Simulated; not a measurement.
# Formation energy of I_F in LiF

I on an F site (I_F) in LiF (Fm3̄m), in a supercell of 54 atoms. The energies are PBEsol results of an electronic-structure code. Formation energies are given with chemical potentials of the pure elements. For F that is the F-rich limit. Other conditions shift all charge states alike, by an amount that depends on the compounds of I too. Each straight piece belongs to one charge state, whose charge is the slope; dots mark the transition levels.

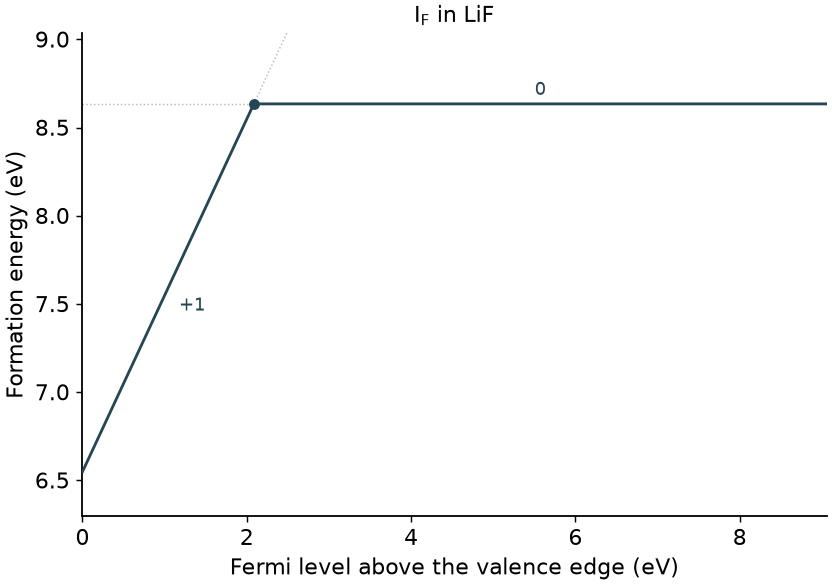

From the valence edge to the conduction edge the lowest charge state goes +1 → 0. The transition level is ε(+1/0) = 2.09 eV above the valence edge.

Charge states from +1 to −1 were run. In charge state −1 carriers would sit in a band of the host, so it is left out. Charged states carry corrections for the periodic images and the potential's zero, of up to 1.15 eV. The gap of 9.06 eV is that of PBEsol, which is as a rule too small; with a hybrid functional levels can move by an eV or more too. I is taken from the pure element. If one of its compounds is more stable under these conditions, the defect costs more, by the same amount in every charge state.

Values given without a source come from calculations.

Measured cost of this study's runs, whether or not they are used above, all on 4 threads of Arm Neoverse V1, shared host:

| run | level | formula | atoms | charge | k-mesh | cutoff | runs | wall time |
| --- | --- | --- | --- | --- | --- | --- | --- | --- |
| relaxation of atoms | PBEsol, spin-polarised | Li27IF26 | 54 | -1 | 1×1×1 | 420 eV | 1 | 50 s |
| relaxation of atoms | PBEsol | Li27IF26 | 54 | 0 | 1×1×1 | 420 eV | 1 | 22 s |
| relaxation of atoms | PBEsol, spin-polarised | Li27IF26 | 54 | +1 | 1×1×1 | 420 eV | 1 | 91 s |
| SCF and bands | PBEsol | LiF | 2 | 0 | 3×3×3 | 420 eV | 1 | 0.6 s |
| SCF and fields at the nuclei, from a saved state | PBEsol, spin-polarised | Li27IF26 | 54 | -1 | 2×2×2 | 420 eV | 1 | 80 s |
| SCF, from a saved state | PBEsol | Li27IF26 | 54 | 0 | 2×2×2 | 420 eV | 3 | 23 to 31 s each |
| SCF and fields at the nuclei, from a saved state | PBEsol, spin-polarised | Li27IF26 | 54 | +1 | 2×2×2 | 420 eV | 1 | 70 s |
| SCF and bands | PBEsol | LiF | 2 | 0 | 6×6×6 | 420 eV | 1 | 0.69 s |
| place-levels (post-processing) | PBEsol | Li27IF26 | 54 | 0 | – | – | 1 | 0.34 s |

Each time is that of one step. Some steps read the files of earlier runs, which need not all be listed here.
